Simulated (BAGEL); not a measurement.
# CH2S (methanethial): HF/6-31G(d) (density fitting with cc-pvqz-jkfit, spherical functions)

Aim: the vertical singlet–triplet gap of CH2S (methanethial) at HF/6-31G* (density fitting with cc-pvqz-jkfit, spherical functions), from 2 runs. 

The calculation is run with BAGEL 1.2.2.

**The experiment to reproduce.**

NIST CCCBDB quotes, for the gas: dipole moment 1.65 D.

The results are compared with them further down.

## Step 1: The structure to begin with

CH2S has 4 atoms, charge 0, and is taken as a singlet. As SMILES, `C=S`. The shape is that of a PBE0-D4/def2-TZVP optimisation.

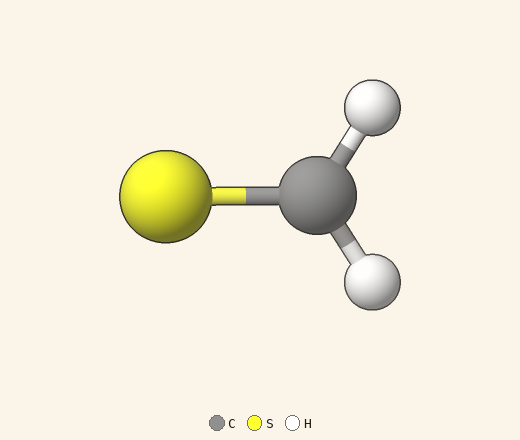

Viewed from a chosen angle; carbon grey, sulfur yellow, hydrogen white.

## Step 2: A single-point energy at HF/6-31G(d) (density fitting with cc-pvqz-jkfit, spherical functions)

File hf.json:

```json
{ "bagel": [

{
  "title": "molecule",
  "basis": "6-31gs.json",
  "df_basis": "cc-pvqz-jkfit",
  "angstrom": true,
  "geometry": [
    { "atom": "C", "xyz": [      -0.096100,      -0.033540,      -0.040190 ] },
    { "atom": "S", "xyz": [       1.308390,       0.456540,       0.547110 ] },
    { "atom": "H", "xyz": [      -0.972060,      -0.177290,       0.593080 ] },
    { "atom": "H", "xyz": [      -0.240220,      -0.245710,      -1.100000 ] }
  ]
},

{ "title": "hf" },

{ "title": "print", "file": "orbitals.molden", "orbitals": true }

]}
```

The basis set 6-31G* is read from a file made from the Basis Set Exchange's data (not shown).

Command:

```
BAGEL_NUM_THREADS=1 BAGEL hf.json > hf.out
```

Output:

```text
* using 1 threads per process

  ===============================================================
  ===============================================================

  *** Geometry ***

  { "atom" : "C", "xyz" : [     -0.181603,     -0.063381,     -0.075948 ] },
  { "atom" : "S", "xyz" : [      2.472499,      0.862736,      1.033888 ] },
  { "atom" : "H", "xyz" : [     -1.836927,     -0.335030,      1.120759 ] },
  { "atom" : "H", "xyz" : [     -0.453950,     -0.464325,     -2.078699 ] },

  Number of auxiliary basis functions:      356

  Since a DF basis is specified, we compute 2- and 3-index integrals:
    o Being stored without compression. Storage requirement is 0.004 GB

  Number of basis functions:       36
  Number of electrons      :       24

    * METHOD: MOLECULE                             0.07

  *** RHF ***

  === Nuclear Repulsion ===
    45.0283018810

      * DIIS with orbital gradients will be used.

  === RHF iteration (6-31gs.json) ===
      0       -436.48268633          0.01221705           0.01
      1       -436.50308477          0.00314115           0.01
      2       -436.50458189          0.00115481           0.01
      3       -436.50478676          0.00027537           0.01
      4       -436.50480007          0.00007827           0.01
      5       -436.50480198          0.00002225           0.01
      6       -436.50480218          0.00000812           0.01
      7       -436.50480221          0.00000275           0.01
      8       -436.50480222          0.00000056           0.01
      9       -436.50480222          0.00000015           0.01
     10       -436.50480222          0.00000005           0.01
     11       -436.50480222          0.00000001           0.01
    * SCF iteration converged.

    * Permanent dipole moment:
           (    0.769326,     0.268440,     0.321699) a.u.

    * METHOD: HF                                   0.14

    * METHOD: PRINT                                0.00

  ===============================================================
```

It took 0.38 s on 1 thread of Arm Neoverse V2, shared host.

## Step 3: The triplet, same level

File input.json:

```json
{ "bagel" : [

{
  "title" : "molecule",
  "basis" : "6-31gs.json",
  "df_basis" : "cc-pvqz-jkfit",
  "angstrom" : true,
  "geometry" : [
    { "atom" : "C", "xyz" : [      -0.096100,      -0.033540,      -0.040190 ] },
    { "atom" : "S", "xyz" : [       1.308390,       0.456540,       0.547110 ] },
    { "atom" : "H", "xyz" : [      -0.972060,      -0.177290,       0.593080 ] },
    { "atom" : "H", "xyz" : [      -0.240220,      -0.245710,      -1.100000 ] }
  ]
},

{ "title" : "uhf", "nopen" : 2 },

{ "title" : "print", "file" : "orbitals.molden", "orbitals" : true }

]}
```

The basis set 6-31G* is read from a file made from the Basis Set Exchange's data (not shown).

Command:

```
BAGEL_NUM_THREADS=1 BAGEL input.json > input.out
```

Output:

```text
* using 1 threads per process

  ===============================================================
  ===============================================================

  *** Geometry ***

  { "atom" : "C", "xyz" : [     -0.181603,     -0.063381,     -0.075948 ] },
  { "atom" : "S", "xyz" : [      2.472499,      0.862736,      1.033888 ] },
  { "atom" : "H", "xyz" : [     -1.836927,     -0.335030,      1.120759 ] },
  { "atom" : "H", "xyz" : [     -0.453950,     -0.464325,     -2.078699 ] },

  Number of auxiliary basis functions:      356

  Since a DF basis is specified, we compute 2- and 3-index integrals:
    o Being stored without compression. Storage requirement is 0.004 GB

  Number of basis functions:       36
  Number of electrons      :       24

    * METHOD: MOLECULE                             0.07

  *** Open-shell HF ***

  === Nuclear Repulsion ===
    45.0283018810

      * DIIS with orbital gradients will be used.

  === UHF iteration (6-31gs.json) ===
      0       -436.40313064          0.03158847           0.02
      1       -436.44765846          0.01403160           0.02
      2       -436.45757272          0.00651959           0.02
      3       -436.46050710          0.00289107           0.02
      4       -436.46224255          0.00091720           0.02
      5       -436.46259325          0.00029871           0.02
      6       -436.46263624          0.00012067           0.02
      7       -436.46264411          0.00003680           0.02
      8       -436.46264476          0.00000515           0.02
      9       -436.46264479          0.00000165           0.02
     10       -436.46264479          0.00000085           0.02
     11       -436.46264479          0.00000031           0.02
     12       -436.46264479          0.00000015           0.02
     13       -436.46264479          0.00000009           0.02
     14       -436.46264479          0.00000003           0.02
     15       -436.46264479          0.00000001           0.02
     16       -436.46264479          0.00000001           0.02
    * SCF iteration converged.

    * S^2 (UHF) is 2.0195

    * Permanent dipole moment:
           (    0.337183,     0.117647,     0.140996) a.u.

    * METHOD: UHF                                  0.32

    * METHOD: PRINT                                0.00

  ===============================================================
```

Run time: 0.56 s. Hardware: 1 thread of Arm Neoverse V2, shared host.

## Step 4: Results

At HF/6-31G* (density fitting with cc-pvqz-jkfit, spherical functions):

| quantity | value |
| --- | --- |
| singlet: total energy | -436.50480 Eh |
| singlet: dipole moment | 2.23 D |
| singlet: HOMO energy | -9.49 eV |
| singlet: LUMO energy | 1.53 eV |
| singlet: HOMO–LUMO gap | 11.02 eV |
| triplet: total energy | -436.46264 Eh |
| triplet: dipole moment | 0.98 D |
| triplet: ⟨S²⟩ | 2.019 |
| vertical energy of the triplet above the singlet | 1.147 eV |

At this shape the triplet lies 1.15 eV (26 kcal/mol) above the singlet. At HF/6-31G*: Experiment gives 1.65 D for the dipole moment (NIST CCCBDB), so the computed value is 0.58 D (35 %) too high.
